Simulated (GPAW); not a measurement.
# The Li K edge of BaLiF₃ beside the emission into the same level

BaLiF₃ in the cubic space group Pm3̄m; a = 3.989 Å. The nearest neighbours of the Li atom in question are six F at 1.99 Å. GPAW gave the spectrum, with LDA and dipole transitions into the empty bands. The core level stays filled, so the final states are those of the ground state. Each line is drawn as a Gaussian of 0.9 eV full width that widens to 3.5 eV at 25 eV.

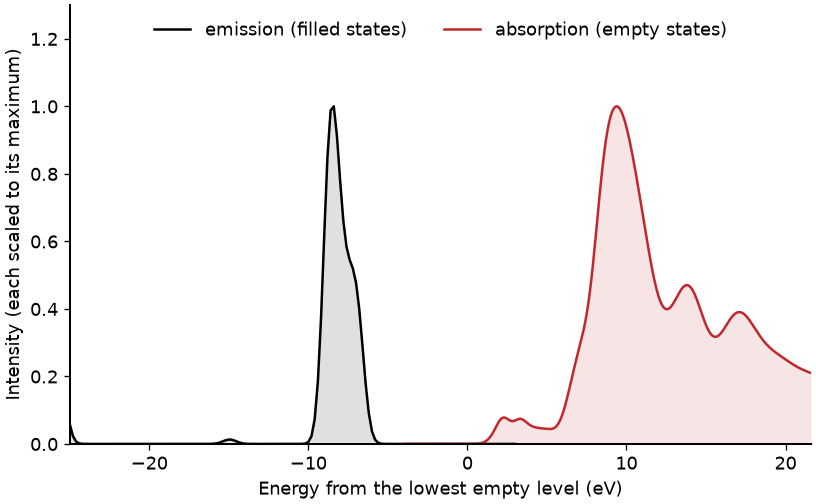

The emission is strongest 8.5 eV below the lowest empty level, the absorption 9.4 eV above it. Between them lies the band gap, 6.5 eV on the mesh used (too small, as usual with LDA). Both parts show the p character at the Li atom: emission that of the filled bands, absorption that of the empty ones. Such bands belong to the neighbours as well. The missing core hole would change the absorption, in the first few eV most of all. The run says nothing on whether this crystal structure is the stable one.

Unless a measurement is named, the values are calculated.

What the underlying runs cost (GPAW, LDA, BaLiF3, 5 atoms, k-mesh 6×6×6, cutoff 500 eV), all on 2 MPI ranks of Arm Neoverse V2, shared host:

| run | spectrum's k-mesh | empty bands | wall time |
| --- | --- | --- | --- |
| SCF | – | – | 6.6 s |
| core-level spectrum | 6×6×6 | 41 | 19 s |
